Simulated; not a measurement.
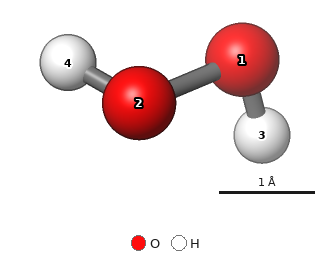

The input geometry (ball-and-stick view, seen at a tilt; atoms are numbered from 1 in the order of the input).

H₂O₂: geometry relaxation

- system: H₂O₂
- method: RKS PBE0-D4/def2-TZVP

Figures and captions count atoms from 1; the log counts them from 0 in places.

**What the program printed**
```
Functional definition: PBE0
  name "PBE0"
  cite "Adamo & Barone, J. Chem. Phys. 110, 6158 (1999) doi:10.1063/1.478522"
  cite "Perdew, Burke & Ernzerhof, Phys. Rev. Lett. 77, 3865 (1996) doi:10.1103/PhysRevLett.77.3865"
  parent pbe
  parameter a = 0.25
  parameter kappa = 0.804
  parameter beta = 0.06672455060314922
  exchange = (1 - a)*pbe_x(kappa = kappa, mu = beta*pi^2/3) + a*exact_x
  correlation = pbe_c(beta = beta)
390 factors; their error is unknown
mean field evaluation 1: about -4119.0568 eV, gradient 3.7e1 eV
mean field evaluation 2: about -4118.2058 eV, gradient 4.4e1 eV
mean field evaluation 4: about -4121.2880 eV, gradient 3.0e-1 eV
mean field evaluation 8: about -4121.2928 eV, gradient 6.1e-3 eV
mean field -4121.29284145 eV, -151.4547184105 hartree, gradient 2.1e-5 eV, S^2 0.000000; 0 other end points of the search recorded, 0 dependent functions left out
the calculation of the forces begins
reference -4121.29285707 eV, -151.4547189846 hartree; 9, 9 occupied and 65, 65 virtual orbitals, 390 factors
relax step   1: F+E_penalty+E_count = -4121.30757717 eV  Δ(F+E_penalty+E_count) = +0.000e0 eV  max|allowed force component| = 6.369e-2 eV/Å  Δτ_max = 0.0000 Å  (23 SCF iters, accepted)
these checks for a lower state are left out or cut short: starts, cluster_reference, orbital_swaps, neighbouring_geometries, increment
390 factors; their error is unknown
mean field evaluation 16: about -4121.2899 eV, gradient 6.6e-3 eV
mean field -4121.29476278 eV, -151.4547890182 hartree, gradient 1.7e-5 eV, S^2 0.000000; 0 other end points of the search recorded, 0 dependent functions left out
the calculation of the forces begins
reference -4121.29477838 eV, -151.4547895915 hartree; 9, 9 occupied and 65, 65 virtual orbitals, 390 factors
relax step   2: F+E_penalty+E_count = -4121.30949149 eV  Δ(F+E_penalty+E_count) = -1.914e-3 eV  max|allowed force component| = 4.221e-2 eV/Å  Δτ_max = 0.0172 Å  (28 SCF iters, accepted)
these checks for a lower state are left out or cut short: starts, cluster_reference, orbital_swaps, neighbouring_geometries, increment
390 factors; their error is unknown
mean field -4121.29323501 eV, -151.4547328737 hartree, gradient 1.7e-5 eV, S^2 0.000000; 0 other end points of the search recorded, 0 dependent functions left out
the calculation of the forces begins
reference -4121.29325047 eV, -151.4547334419 hartree; 9, 9 occupied and 65, 65 virtual orbitals, 390 factors
relax step   3: F+E_penalty+E_count = -4121.30795184 eV  Δ(F+E_penalty+E_count) = +1.540e-3 eV  max|allowed force component| = 1.334e-1 eV/Å  Δτ_max = 0.0190 Å  (28 SCF iters, rejected (line search))
these checks for a lower state are left out or cut short: starts, cluster_reference, orbital_swaps, neighbouring_geometries, increment
390 factors; their error is unknown
mean field evaluation 32: about -4121.2954 eV, gradient 9.5e-5 eV
mean field -4121.29542880 eV, -151.4548134939 hartree, gradient 1.7e-5 eV, S^2 0.000000; 0 other end points of the search recorded, 0 dependent functions left out
the calculation of the forces begins
reference -4121.29544435 eV, -151.4548140655 hartree; 9, 9 occupied and 65, 65 virtual orbitals, 390 factors
relax step   4: F+E_penalty+E_count = -4121.31015131 eV  Δ(F+E_penalty+E_count) = -6.598e-4 eV  max|allowed force component| = 1.431e-2 eV/Å  Δτ_max = 0.0092 Å  (28 SCF iters, accepted)
these checks for a lower state are left out or cut short: starts, cluster_reference, orbital_swaps, neighbouring_geometries, increment
390 factors; their error is unknown
mean field -4121.29567882 eV, -151.4548226820 hartree, gradient 1.7e-5 eV, S^2 0.000000; 0 other end points of the search recorded, 0 dependent functions left out
the calculation of the forces begins
reference -4121.29569435 eV, -151.4548232529 hartree; 9, 9 occupied and 65, 65 virtual orbitals, 390 factors
relax step   5: F+E_penalty+E_count = -4121.31039707 eV  Δ(F+E_penalty+E_count) = -2.458e-4 eV  max|allowed force component| = 5.595e-3 eV/Å  Δτ_max = 0.0110 Å  (27 SCF iters, accepted)
these checks for a lower state are left out or cut short: starts, cluster_reference, orbital_swaps, neighbouring_geometries, increment
390 factors; their error is unknown
mean field -4121.29568030 eV, -151.4548227365 hartree, gradient 1.8e-5 eV, S^2 0.000000; 0 other end points of the search recorded, 0 dependent functions left out
the calculation of the forces begins
reference -4121.29569583 eV, -151.4548233072 hartree; 9, 9 occupied and 65, 65 virtual orbitals, 390 factors
relax step   6: F+E_penalty+E_count = -4121.31039818 eV  Δ(F+E_penalty+E_count) = -1.107e-6 eV  max|allowed force component| = 5.524e-4 eV/Å  Δτ_max = 0.0004 Å  (30 SCF iters, accepted)
390 factors; their error is unknown
mean field evaluation 64: about -4121.2957 eV, gradient 5.4e-3 eV
```

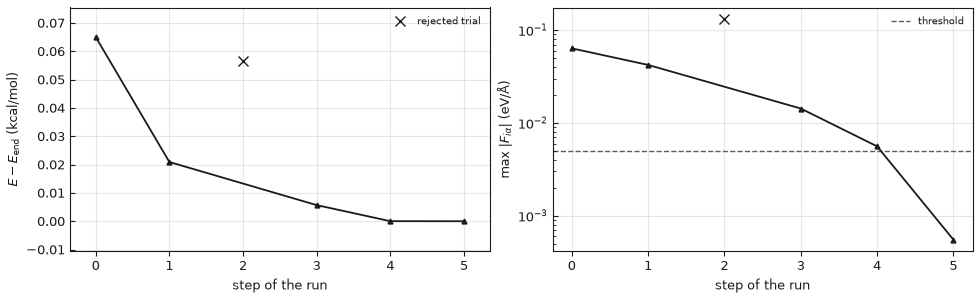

Progress of the relaxation, step by step (the first geometry is step 0 here and step 1 in the log).

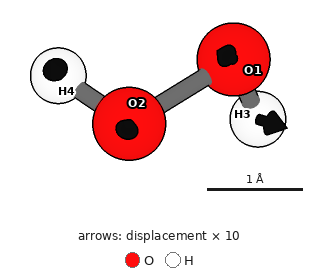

The starting structure with the displacements as black arrows, magnified 10 times (ball-and-stick view, seen at a tilt). The two geometries are laid on each other by the best rigid fit. Over 5 geometry steps the energy falls by 0.07 kcal/mol. Largest force component: 0.064 eV/Å at the start, 0.00055 eV/Å at the end. The line search rejected the trial step at point 2 (counted from 0) and went back. The largest moves after the best rigid fit, 0.038 Å, are those of H3 and H4. By element the largest moves are H 0.038 Å, O 0.031 Å. (Atoms are counted from 1 in the order of the input.)

```
mean field -4121.29568030 eV, -151.4548227365 hartree, gradient 1.9e-5 eV, S^2 0.000000; 1 other end points of the search recorded, 0 dependent functions left out
the calculation of the forces begins
reference -4121.29569583 eV, -151.4548233072 hartree; 9, 9 occupied and 65, 65 virtual orbitals, 390 factors
Total energy: -4121.31041371 eV, -151.4553641793 hartree
Atom 0 at     0.640187     0.463085     1.233108 Å, force    -0.000013    -0.000519    -0.000320 eV/Å
Atom 1 at    -0.313447    -0.594281     1.304207 Å, force    -0.000057     0.000552    -0.000217 eV/Å
Atom 2 at     1.256863     0.112485     0.579078 Å, force    -0.000160     0.000188     0.000322 eV/Å
Atom 3 at    -1.094809    -0.163851     0.936556 Å, force     0.000230    -0.000221     0.000215 eV/Å
Dipole moment:    -0.061498     0.029811    -0.381525 e Å
```

**Trajectory as extended XYZ (Å, eV, eV/Å), 6 frames, from step=1 to step=6**
```
4
Properties=species:S:1:pos:R:3:forces:R:3 step=1 energy=-4121.30758
O     0.6541    0.4508    1.2585    0.0182   0.0044  -0.0637
O    -0.3184   -0.5861    1.3340   -0.0315  -0.0030  -0.0465
H     1.2284    0.1201    0.5558    0.0146   0.0101   0.0578
H    -1.0753   -0.1673    0.9047   -0.0012  -0.0115   0.0524
4
Properties=species:S:1:pos:R:3:forces:R:3 step=2 energy=-4121.30949
O     0.6484    0.4556    1.2477    0.0144   0.0135  -0.0418
O    -0.3165   -0.5892    1.3215   -0.0259  -0.0098  -0.0344
H     1.2424    0.1174    0.5654   -0.0142   0.0000   0.0422
H    -1.0856   -0.1663    0.9185    0.0257  -0.0037   0.0340
4
Properties=species:S:1:pos:R:3:forces:R:3 step=3 energy=-4121.30795 accepted=F
O     0.6369    0.4657    1.2363    0.0854  -0.0532   0.0002
O    -0.3096   -0.5974    1.3060   -0.0759   0.0529   0.0324
H     1.2432    0.1083    0.5784    0.1239   0.0733  -0.0308
H    -1.0817   -0.1591    0.9322   -0.1334  -0.0730  -0.0018
4
Properties=species:S:1:pos:R:3:forces:R:3 step=4 energy=-4121.31015
O     0.6446    0.4595    1.2409   -0.0143  -0.0007  -0.0060
O    -0.3151   -0.5920    1.3134    0.0120   0.0017  -0.0098
H     1.2485    0.1149    0.5719    0.0102  -0.0049   0.0062
H    -1.0892   -0.1649    0.9268   -0.0079   0.0038   0.0096
4
Properties=species:S:1:pos:R:3:forces:R:3 step=5 energy=-4121.31040
O     0.6403    0.4629    1.2334    0.0048   0.0024  -0.0031
O    -0.3135   -0.5941    1.3045   -0.0056  -0.0020  -0.0018
H     1.2567    0.1126    0.5788   -0.0030   0.0008   0.0031
H    -1.0948   -0.1639    0.9362    0.0038  -0.0012   0.0019
4
Properties=species:S:1:pos:R:3:forces:R:3 step=6 energy=-4121.31040
O     0.6402    0.4631    1.2331    0.0000  -0.0005  -0.0003
O    -0.3134   -0.5943    1.3042   -0.0001   0.0006  -0.0002
H     1.2569    0.1125    0.5791   -0.0002   0.0002   0.0003
H    -1.0948   -0.1639    0.9366    0.0002  -0.0002   0.0002
```

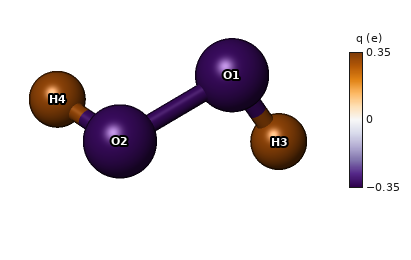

Mulliken charges, as the colour of each atom (ball-and-stick view, seen at a tilt; atoms are numbered from 1 in the order of the input; Mulliken charges depend strongly on the basis). By element: O −0.33 and H +0.33 e.

The run was set up as follows.

**Input**
```yaml
crystal:
  periodic: [false, false, false]
  atoms:
    - {symbol: O, position_ang: [0.654110, 0.450827, 1.258492]}
    - {symbol: O, position_ang: [-0.318377, -0.586124, 1.333998]}
    - {symbol: H, position_ang: [1.228394, 0.120051, 0.555764]}
    - {symbol: H, position_ang: [-1.075333, -0.167317, 0.904696]}
basis:
  gaussian: {orbitals: def2-TZVP}
hamiltonian: {xc: pbe0, dispersion: d4}
relax: {f_tol: 0.005, max_steps: 200}
```

Command:
```bash
dft run in.yaml --threads 4 --pin off --events-out ev --progress --plain --max-ram 9574MiB
```

**Summary**

```csv
quantity,value
outcome,converged
total energy,−4121.3104 eV
mean-field energy,−4121.2957 eV
dispersion energy,−0.0147 eV
SCF solution under orbital rotations,stable
largest force (length of the vector) at the end,0.001 eV/Å
dipole moment,1.86 D
hardware,"4 threads of Intel Xeon, 31 GiB of memory available, shared host"
wall time,1.4 s (CPU time 4.2 s)
peak memory,0.48 GiB
```
